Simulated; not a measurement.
# Counting the atoms in a cell of HfH₂

HfH₂ (space group I4/mmm, No. 139), with a = 3.465 Å and c = 4.307 Å. The picture shows the structure after relaxing cell and atoms with r²SCAN.

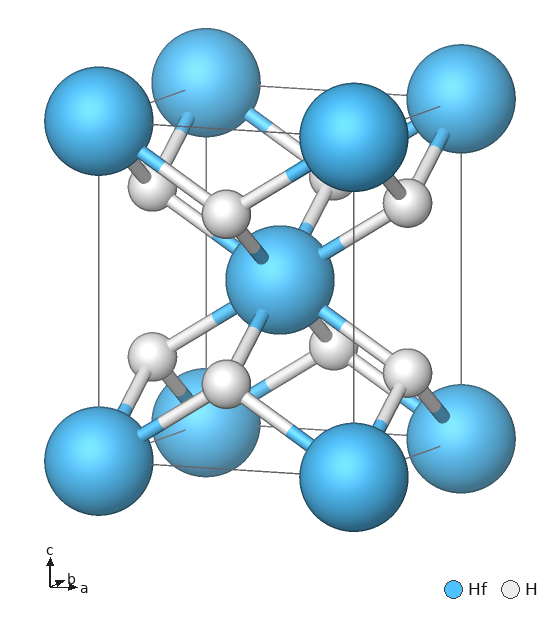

An atom on a face belongs half to this cell, one on an edge a quarter and one at a corner an eighth, since the neighbouring cells share it. That gives:

| element | place | drawn | share of each | atoms |
| --- | --- | --- | --- | --- |
| Hf | at a corner | 8 | 1/8 | 1 |
| Hf | inside | 1 | 1 | 1 |
| H | on a face | 8 | 1/2 | 4 |

So the cell holds 2 Hf and 4 H, which is two formula units of HfH₂.

Its volume is 51.72 Å³ and the atoms in it weigh 361.01 u, so the density is 361.01 × 1.6605 / 51.72 = 11.59 g/cm³.

The structure is taken as given: this run doesn't tell whether it is the form that the compound takes at room conditions.

Run time: 15 s on 4 threads of Intel Xeon Platinum 8375C at 2.90GHz (Ice Lake), shared host (cell relaxation, r2SCAN, HfH2, 3 atoms, k-mesh 16×16×16, cutoff 500 eV).
